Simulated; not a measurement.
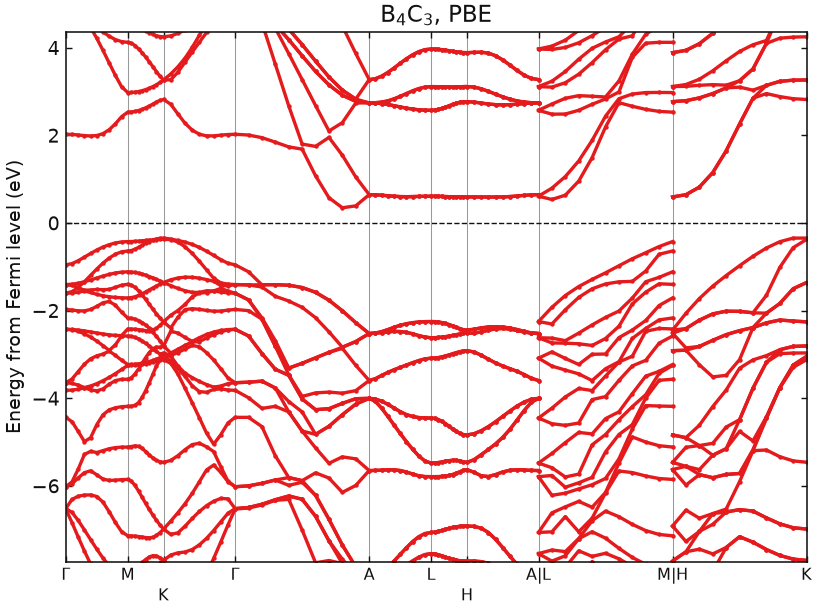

Band structure. Energies are counted from the Fermi level.

What lattice type does the k path imply?

Answer. A hexagonal (primitive) lattice: the path Γ–M–K–Γ–A–L–H–A|L–M|H–K runs through the special points of its Brillouin zone.

System: B4C3, space group P6_3/m (No. 176), 14 atoms in the cell.

```cif
data_structure
_symmetry_space_group_name_H-M 'P 1'
_symmetry_Int_Tables_number 1
_cell_length_a 6.8272
_cell_length_b 6.8272
_cell_length_c 2.7334
_cell_angle_alpha 90.000
_cell_angle_beta 90.000
_cell_angle_gamma 120.000
_cell_volume 110.34
loop_
_atom_site_label
_atom_site_type_symbol
_atom_site_fract_x
_atom_site_fract_y
_atom_site_fract_z
_atom_site_occupancy
B1 B 0.66667 0.33333 0.75000 1
B2 B 0.33333 0.66667 0.25000 1
B3 B 0.67512 0.98228 0.75000 1
B4 B 0.69285 0.67512 0.25000 1
B5 B 0.98228 0.30715 0.25000 1
B6 B 0.01772 0.69285 0.75000 1
B7 B 0.32488 0.01772 0.25000 1
B8 B 0.30715 0.32488 0.75000 1
C1 C 0.84876 0.24961 0.75000 1
C2 C 0.59915 0.84876 0.25000 1
C3 C 0.24961 0.40085 0.25000 1
C4 C 0.75039 0.59915 0.75000 1
C5 C 0.40085 0.15124 0.75000 1
C6 C 0.15124 0.75039 0.25000 1
```

Method: DFT PBE, scalar-relativistic, plane waves, PAW, no spin polarisation, 6×6×10 k mesh.

Read off the fundamental gap and say whether it is direct.

Answer. The bands leave a gap. The gap along this path is 0.69 eV and indirect, from the valence-band top at K to the conduction-band bottom between Γ and A; the smallest direct gap is 2.29 eV, between L and M.

What are the direct gaps at Γ, A and K?

Answer. The direct gaps are 2.98 eV at Γ, 3.17 eV at A and 3.16 eV at K.

How many bands meet at the valence-band top?

Answer. The top valence level at K is a single band, not degenerate (spin aside). The next level lies only 0.03 eV lower.

How much do the top valence band and the lowest conduction band disperse along the path?

Answer. The top valence band spans 2.2 eV and the lowest conduction band 2.6 eV.

The structure is an invented one, so it need not be a known or stable phase.

Time and hardware: the PBE single point behind this (14 atoms in its input) took 71 s of wall time on one thread of Arm Neoverse V1, with a peak memory of 0.66 GiB. Command: `dft run input.yaml --threads 1 --pin off --max-ram 2560MiB --backend cpu --events-out ev --progress --plain --runs-dir out`. The host was shared, so the time is rough. The program was a development build.
